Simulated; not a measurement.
**Run report: Ta₁₂Si, geometry relaxation (part 1 of 2)**

Ta₁₂Si (slab, 13 atoms in the cell), computed with DFT PBE, scalar-relativistic, plane waves, PAW, PAW set soft_1, no spin polarisation.

The structure derives from an entry of the Crystallography Open Database. The input holds or restrains some coordinates. Forces given for the steps count only the free coordinates. Figures and captions count atoms from 1; the log counts them from 0 in places.

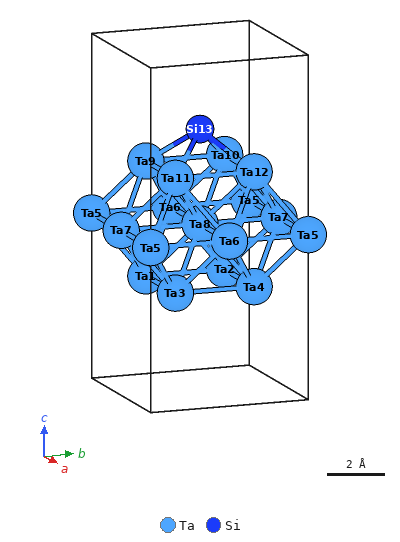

Figure 1. The input geometry (ball-and-stick view of the cell of the calculation, with the vacuum cut short, seen slightly off an axis; atoms are numbered from 1 in the order of the input). An atom can appear more than once, as a periodic image.

**The input**
```yaml
crystal:
  lattice:
    - [5.9723607034, 0.0, 0.0]
    - [0.0, 5.9723607034, 0.0]
    - [0.0, 0.0, 19.6753827761]
  atoms:
    - { symbol: Ta, position: [0.25, 0.25, 0.2032997297] }
    - { symbol: Ta, position: [0.25, 0.75, 0.2032997297] }
    - { symbol: Ta, position: [0.75, 0.25, 0.2032997297] }
    - { symbol: Ta, position: [0.75, 0.75, 0.2032997297] }
    - { symbol: Ta, position: [0.0, 0.0, 0.3094166867] }
    - { symbol: Ta, position: [0.0, 0.5, 0.3094166867] }
    - { symbol: Ta, position: [0.5, 0.0, 0.3094166867] }
    - { symbol: Ta, position: [0.5, 0.5, 0.3094166867] }
    - { symbol: Ta, position: [0.25, 0.25, 0.4155132771] }
    - { symbol: Ta, position: [0.25, 0.75, 0.4155132771] }
    - { symbol: Ta, position: [0.75, 0.25, 0.4155132771] }
    - { symbol: Ta, position: [0.75, 0.75, 0.4155132771] }
    - { symbol: Si, position: [0.5, 0.5, 0.4846351852] }
basis:
  ecutwfc: 420
kpoints:
  mp_grid: { grid: [5, 5, 1] }
hamiltonian:
  xc: pbe
  pseudopotentials: { kind: paw, paw: { folder: soft_1 } }
scf:
  occupations: { method: gaussian, width: 0.1 }
output:
  forces: true
  eigenvalues: true
relax:
  adjacent_minimum: "off"
  f_tol: 0.025
  max_steps: 16
  constraints:
    - { sites: [0, 1, 2, 3, 4, 5, 6, 7, 8, 9, 10, 11] }
    - { sites: [12], fix: xy }
efield:
  axis: 3
  dipole_correction: true
  ramp_width: 0.04
```

Launched with:
```bash
dft run input.yaml --threads 4 --pin off --max-ram 12288MiB --backend cpu --events-out ev --progress --plain --runs-dir out
```

**Output**
```
Engine: dft, aarch64-unknown-linux-gnu
Pseudopotentials: kind: paw
Pseudopotential: Ta, paw, valence charge 13, recommended cutoff 420 eV (normal), [file]
Pseudopotential: Si, paw, valence charge 4, recommended cutoff 420 eV (normal), [file]
Functional definition: PBE
  parameter kappa = 0.804
  parameter beta = 0.06672455060314922
  exchange = pbe_x(kappa = kappa, mu = beta*pi^2/3)
  correlation = pbe_c(beta = beta)
Crystal: 13 atoms, lattice volume = 701.803 Å³
Basis set: ecut = 420 eV, 13665 PW (Γ), exchange–correlation on 80×80×270 points (8 copies of the dense FFT grid, shifted against one another)
Bands: 96, of which v1, the nominal top of the filled ones, is band 80 counted from 1 (79 counted from 0)
Symmetry: 8 space group operations
Space group: P4mm (ITA 99), of the structure as read, at distance tolerance 8.9e-5 Å
k-points: 6 of 25
Non-local potential: Ta, projectors of the file, l = 0: 3, l = 1: 2, l = 2: 2, l = 3: 1
Non-local potential: Si, projectors of the file, l = 0: 2, l = 1: 2, l = 2: 1
PAW form: soft (Blöchl's): semilocal exchange-correlation on the pseudo side does not see the compensation charge
PAW one-centre angular grid: Ta, 590 points (default); XC on 64 Gauss nodes
PAW one-centre angular grid: Si, 110 points (default); XC on 64 Gauss nodes
Initial density: superposition of atomic densities (neutral atoms: chi_scale 0, normalization atom)
Initial wavefunctions: pseudopotential atomic-orbital guess
Functional: x = pbe(κ = 0.804, μ = 0.2195149727645171), c = pbe(β = 0.06672455060314922)
SCF iter   1: F=—  HF=-119831.360330 eV  |F-HF|=—  |Δ(HF+E_count)|=         —  Δρ=4.04e-2  dr2=9.83e1  ethr=3.10e-3  p=0.000 e·Å  D=1.54e-6 V/Å  ΔV_dip=-0.00 eV  dr2_dipole=9.96e0  V_vac-E_F(+/−)=6.68/6.68 eV  ⟨swp⟩=10.0  Hψ=2927  notcnv=0
efield: sawtooth ramp at fractional position 0.8240 (placed from the atoms, in the widest stretch of the axis that holds none; the zero of the levels goes with the place), width 0.0400; the density the first Hamiltonian is built on has a dipole p = 0.000 e·Å; the dipole correction subtracts the counter field D = 1.54e-6 V/Å, which shifts the + side's vacuum level by -0.00 eV against the − side's; the planar-averaged density in the ramp window peaks in size at 3.6e-6 e/Å³
preconditioner: auto → LDOS  [metal: Δε(μ)=0.059 eV  Ē_g=3.885 eV  σ=0.100 eV  W_gap=0.32  n_scr=104 (ndim 8)  ℏωp=11.2 eV  f_vac=0.542  D(μ)=13.95/eV (n_scr^D=74)  β→1.0]
SCF iter   2: F=—  HF=-119826.630288 eV  |F-HF|=—  |Δ(HF+E_count)|=    4.73e0  Δρ=3.15e-2  dr2=6.37e1  ethr=3.10e-3  p=-0.282 e·Å  D=-7.27e-2 V/Å  ΔV_dip=1.43 eV  dr2_dipole=1.23e1  V_vac-E_F(+/−)=4.02/2.59 eV  ⟨swp⟩=5.0  Hψ=1523  notcnv=0  defer=28
SCF iter   3: F=—  HF=-119822.131460 eV  |F-HF|=—  |Δ(HF+E_count)|=    4.50e0  Δρ=6.79e-3  dr2=8.28e-1  ethr=3.10e-3  p=-0.078 e·Å  D=-2.01e-2 V/Å  ΔV_dip=0.40 eV  dr2_dipole=5.15e-4  V_vac-E_F(+/−)=5.08/4.69 eV  ⟨swp⟩=4.0  Hψ=1369  notcnv=0  defer=33
SCF iter   4: F=—  HF=-119822.058897 eV  |F-HF|=—  |Δ(HF+E_count)|=   7.26e-2  Δρ=2.16e-3  dr2=5.93e-2  ethr=5.18e-4  p=-0.054 e·Å  D=-1.40e-2 V/Å  ΔV_dip=0.28 eV  dr2_dipole=1.21e-2  V_vac-E_F(+/−)=4.76/4.48 eV  ⟨swp⟩=2.3  Hψ=927  notcnv=0  defer=31
SCF iter   5: F=—  HF=-119822.058132 eV  |F-HF|=—  |Δ(HF+E_count)|=   7.64e-4  Δρ=6.08e-4  dr2=4.43e-3  ethr=3.71e-5  p=-0.038 e·Å  D=-9.72e-3 V/Å  ΔV_dip=0.19 eV  dr2_dipole=6.39e-4  V_vac-E_F(+/−)=4.68/4.49 eV  ⟨swp⟩=2.8  Hψ=993  notcnv=0  defer=31
SCF iter   6: F=—  HF=-119822.058481 eV  |F-HF|=—  |Δ(HF+E_count)|=   3.48e-4  Δρ=2.17e-4  dr2=5.04e-4  ethr=2.77e-6  p=-0.027 e·Å  D=-7.05e-3 V/Å  ΔV_dip=0.14 eV  dr2_dipole=9.16e-7  V_vac-E_F(+/−)=4.66/4.52 eV  ⟨swp⟩=3.2  Hψ=1113  notcnv=0  defer=31
SCF iter   7: F=—  HF=-119822.058586 eV  |F-HF|=—  |Δ(HF+E_count)|=   1.06e-4  Δρ=7.24e-5  dr2=8.78e-5  ethr=3.15e-7  p=-0.024 e·Å  D=-6.19e-3 V/Å  ΔV_dip=0.12 eV  dr2_dipole=1.61e-7  V_vac-E_F(+/−)=4.65/4.53 eV  ⟨swp⟩=2.5  Hψ=1026  notcnv=0  defer=31
SCF iter   8: F=-119822.058601 eV  HF=-119822.058604 eV  |F-HF|=3.02e-6  |Δ(HF+E_count)|=   1.80e-5  Δρ=2.40e-5  dr2=1.01e-5  ethr=9.77e-9  p=-0.022 e·Å  D=-5.73e-3 V/Å  ΔV_dip=0.11 eV  dr2_dipole=8.22e-7  V_vac-E_F(+/−)=4.65/4.53 eV  ⟨swp⟩=20.5  Hψ=3191  notcnv=0
SCF 1 converged in 8 iterations: F = -119822.058601 eV  dr2 = 1.01e-5
  greatest PAW one-centre occupation: 0.999 electrons in one spin orbital (limit 2), on the Ta atom at site 4 (counted from 0), in its partial waves of l = 0
relax step   1: F+E_penalty+E_count = -119822.05860125 eV  Δ(F+E_penalty+E_count) = +0.000e0 eV  max|allowed force component| = 7.446e-1 eV/Å  Δτ_max = 0.0000 Å  (8 SCF iters, dr2 threshold 1.56e-5 eV, accepted)
Initial density: handed on by an earlier stage of this run
Initial wavefunctions: those handed on with the density
iter 1 solved again at ethr=7.16e-5 eV; its pass at ethr=3.10e-3 eV (dr2=1.14e-1 eV) is discarded
SCF iter   1: F=—  HF=-119822.106786 eV  |F-HF|=—  |Δ(HF+E_count)|=         —  Δρ=1.77e-3  dr2=1.07e-1  ethr=7.16e-5  p=-0.022 e·Å  D=-5.73e-3 V/Å  ΔV_dip=0.11 eV  dr2_dipole=1.14e-2  V_vac-E_F(+/−)=4.63/4.52 eV  ⟨swp⟩=2.0  Hψ=1594  notcnv=0  defer=25
efield: sawtooth ramp at fractional position 0.8240 (handed on by an earlier solve), width 0.0400; the density the first Hamiltonian is built on has a dipole p = -0.022 e·Å; the dipole correction subtracts the counter field D = -5.73e-3 V/Å, which shifts the + side's vacuum level by +0.11 eV against the − side's; the planar-averaged density in the ramp window peaks in size at 5.5e-6 e/Å³
preconditioner: auto → LDOS  [metal: Δε(μ)=0.024 eV  Ē_g=3.318 eV  σ=0.100 eV  W_gap=0.13  n_scr=104 (ndim 8)  ℏωp=11.2 eV  f_vac=0.545  D(μ)=17.82/eV (n_scr^D=104)  β→1.0]
SCF iter   2: F=—  HF=-119822.096533 eV  |F-HF|=—  |Δ(HF+E_count)|=   1.03e-2  Δρ=1.24e-3  dr2=2.24e-2  ethr=6.70e-5  p=-0.033 e·Å  D=-8.43e-3 V/Å  ΔV_dip=0.17 eV  dr2_dipole=6.98e-4  V_vac-E_F(+/−)=4.70/4.53 eV  ⟨swp⟩=2.2  Hψ=749  notcnv=0  defer=25
SCF iter   3: F=—  HF=-119822.094130 eV  |F-HF|=—  |Δ(HF+E_count)|=   2.40e-3  Δρ=3.32e-4  dr2=3.81e-3  ethr=1.40e-5  p=-0.027 e·Å  D=-6.88e-3 V/Å  ΔV_dip=0.14 eV  dr2_dipole=3.09e-4  V_vac-E_F(+/−)=4.66/4.53 eV  ⟨swp⟩=3.0  Hψ=981  notcnv=0  defer=25
SCF iter   4: F=—  HF=-119822.093821 eV  |F-HF|=—  |Δ(HF+E_count)|=   3.10e-4  Δρ=1.19e-4  dr2=3.46e-4  ethr=2.38e-6  p=-0.028 e·Å  D=-7.20e-3 V/Å  ΔV_dip=0.14 eV  dr2_dipole=2.82e-5  V_vac-E_F(+/−)=4.67/4.53 eV  ⟨swp⟩=2.0  Hψ=751  notcnv=0  defer=25
SCF iter   5: F=-119822.093834 eV  HF=-119822.093836 eV  |F-HF|=1.63e-6  |Δ(HF+E_count)|=   1.53e-5  Δρ=3.75e-5  dr2=1.81e-5  ethr=2.17e-8  p=-0.029 e·Å  D=-7.36e-3 V/Å  ΔV_dip=0.14 eV  dr2_dipole=1.01e-6  V_vac-E_F(+/−)=4.67/4.53 eV  ⟨swp⟩=14.5  Hψ=2888  notcnv=0
SCF 2 converged in 5 iterations: F = -119822.093834 eV  dr2 = 1.81e-5
relax step   2: F+E_penalty+E_count = -119822.09383434 eV  Δ(F+E_penalty+E_count) = -3.523e-2 eV  max|allowed force component| = 4.338e-2 eV/Å  Δτ_max = 0.0902 Å  (5 SCF iters, dr2 threshold 3.46e-5 eV, accepted)
SCF iter   1: F=—  HF=-119822.094050 eV  |F-HF|=—  |Δ(HF+E_count)|=         —  Δρ=1.31e-4  dr2=6.28e-4  ethr=3.05e-6  p=-0.029 e·Å  D=-7.36e-3 V/Å  ΔV_dip=0.14 eV  dr2_dipole=6.38e-5  V_vac-E_F(+/−)=4.67/4.53 eV  ⟨swp⟩=2.0  Hψ=908  notcnv=0
efield: sawtooth ramp at fractional position 0.8240 (handed on by an earlier solve), width 0.0400; the density the first Hamiltonian is built on has a dipole p = -0.029 e·Å; the dipole correction subtracts the counter field D = -7.36e-3 V/Å, which shifts the + side's vacuum level by +0.14 eV against the − side's; the planar-averaged density in the ramp window peaks in size at 5.6e-6 e/Å³
preconditioner: auto → LDOS  [metal: Δε(μ)=0.022 eV  Ē_g=3.320 eV  σ=0.100 eV  W_gap=0.12  n_scr=104 (ndim 8)  ℏωp=11.2 eV  f_vac=0.545  D(μ)=18.15/eV (n_scr^D=104)  β→1.0]
SCF iter   2: F=—  HF=-119822.093993 eV  |F-HF|=—  |Δ(HF+E_count)|=   5.71e-5  Δρ=9.39e-5  dr2=1.26e-4  ethr=3.93e-7  p=-0.030 e·Å  D=-7.61e-3 V/Å  ΔV_dip=0.15 eV  dr2_dipole=6.74e-6  V_vac-E_F(+/−)=4.68/4.53 eV  ⟨swp⟩=2.8  Hψ=890  notcnv=0
SCF iter   3: F=—  HF=-119822.094011 eV  |F-HF|=—  |Δ(HF+E_count)|=   1.82e-5  Δρ=3.13e-5  dr2=3.06e-5  ethr=7.85e-8  p=-0.029 e·Å  D=-7.51e-3 V/Å  ΔV_dip=0.15 eV  dr2_dipole=2.38e-6  V_vac-E_F(+/−)=4.68/4.53 eV  ⟨swp⟩=3.0  Hψ=930  notcnv=0
SCF iter   4: F=—  HF=-119822.093957 eV  |F-HF|=—  |Δ(HF+E_count)|=   5.37e-5  Δρ=1.20e-5  dr2=3.42e-6  ethr=1.91e-8  p=-0.029 e·Å  D=-7.54e-3 V/Å  ΔV_dip=0.15 eV  dr2_dipole=3.76e-7  V_vac-E_F(+/−)=4.68/4.53 eV  ⟨swp⟩=2.0  Hψ=746  notcnv=0
SCF iter   5: F=—  HF=-119822.093958 eV  |F-HF|=—  |Δ(HF+E_count)|=   8.09e-7  Δρ=3.53e-6  dr2=1.73e-7  ethr=2.14e-9  p=-0.029 e·Å  D=-7.56e-3 V/Å  ΔV_dip=0.15 eV  dr2_dipole=1.51e-8  V_vac-E_F(+/−)=4.68/4.53 eV  ⟨swp⟩=2.0  Hψ=750  notcnv=0
SCF iter   6: F=-119822.093958 eV  HF=-119822.093958 eV  |F-HF|=1.97e-8  |Δ(HF+E_count)|=   2.55e-7  Δρ=9.16e-7  dr2=7.70e-9  ethr=6.25e-11  p=-0.029 e·Å  D=-7.56e-3 V/Å  ΔV_dip=0.15 eV  dr2_dipole=3.03e-11  V_vac-E_F(+/−)=4.68/4.53 eV  ⟨swp⟩=10.8  Hψ=2253  notcnv=0
SCF 3 converged in 6 iterations: F = -119822.093958 eV  dr2 = 7.70e-9
relax step   3: F+E_penalty+E_count = -119822.09395846 eV  Δ(F+E_penalty+E_count) = -1.241e-4 eV  max|allowed force component| = 4.917e-3 eV/Å  Δτ_max = 0.0061 Å  (6 SCF iters, accepted)
```

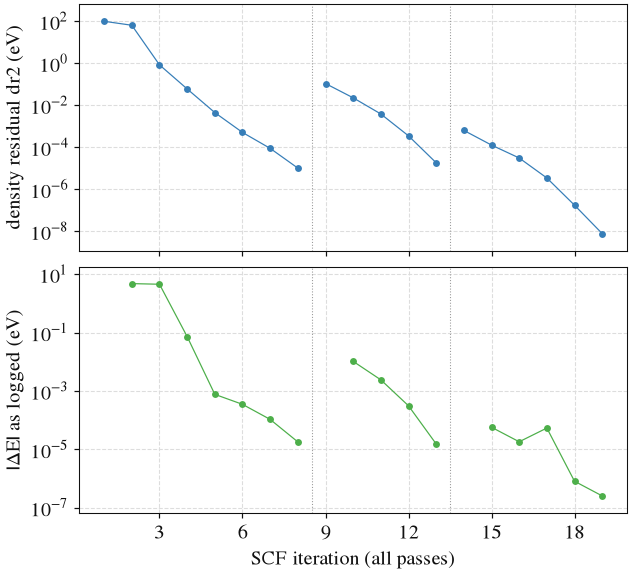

Figure 2. Convergence of the self-consistent field: density residual dr2 and size of the energy change against the SCF iteration. The dotted lines part the SCF passes of the relaxation: geometry steps, rejected trials and re-solves on a re-selected basis. The passes take 8, 5 and 6 iterations.

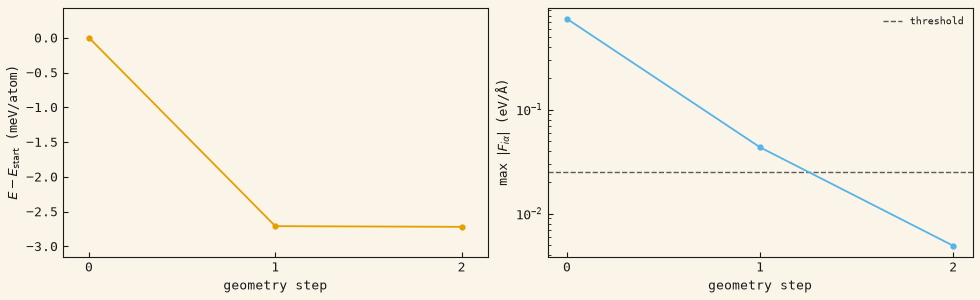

Figure 3. Progress of the restrained relaxation, step by step (the first geometry is step 0 here and step 1 in the log).

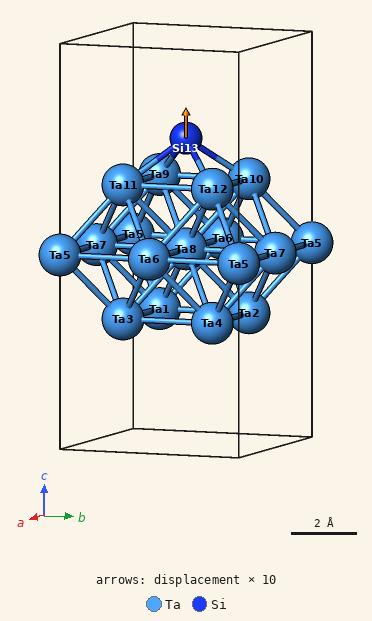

Figure 4. The starting structure with the displacements as orange arrows, magnified 10 times (ball-and-stick view of the cell of the calculation, with the vacuum cut short, seen slightly off an axis). The largest move is that of Si13, 0.096 Å. Ta stays in place. The cell doesn't change. Among the contacts that change: Ta10–Si13 2.512 → 2.565 Å. Among the angles that change: Ta9–Si13–Ta12 114.4° → 110.8°. The energy falls by 2.7 meV per atom in 2 geometry steps. The largest force component goes from 0.74 to 0.0049 eV/Å. (Atoms are counted from 1 in the order of the input.)

```
SCF converged after 6 iterations
Free energy (F): -119822.093958 eV
Harris-Foulkes:  -119822.093958 eV  (|F-HF|=1.97e-8)
Internal energy: -119822.003029 eV  (E = F + TS)
E sigma→0 (E₀):  -119822.048494 eV
Entropy (-TS):   -0.090929 eV (-6.995 meV/atom)
Fermi energy:    3.176161 eV
Dipole field:    D = -0.007560 V/Å  (p = -0.029319 e·Å, saw-weighted, corrected)
Work function:   Φ+ = 4.6778 eV   Φ− = 4.5290 eV
Levels:          The Fermi level and band energies are counted from a zero that moves with the ramp; work functions are not
--- Per-component energies (eV) ---
  E_band       = -3756.915514
  E_kinetic    = 4718.455994
  E_local      = -105402.383666  (includes V_loc(G=0)·N_el)
  E_nonlocal   = -109.763273
  E_hartree    = 50546.466104
  E_xc         = -3888.210923
  E_vxc        = -2820.095689  (∫ρ·V_xc dr)
  E_paw        = -100164.544139  (= ΣΔE_a)
  E_vpaw       = -1235.350588  (= ΣTr[D̂ρ^β])
  E_aug_tail   = 0.001133  (compensation charges beyond the density's cutoff)
  E_efield     = 0.000111  (sawtooth field / dipole correction)
  E_vefield    = -0.715015  (∫n·V_field dr)
  E_ewald      = 34477.975631
  E_smearing   = -0.090929  (= −TS)
  E_closure    = 0.000000  (closes the sum)
  Σ components = -119822.093958   (vs F -119822.093958, Δ=0.00e0)
```

A run of the PBE relaxation behind this (13 atoms in its input) needed 30 s (wall time) on 4 threads of Intel Xeon Platinum 8175M (Skylake/Cascade Lake), with a peak memory of 1.7 GiB. The host was shared, and the program was a development build.
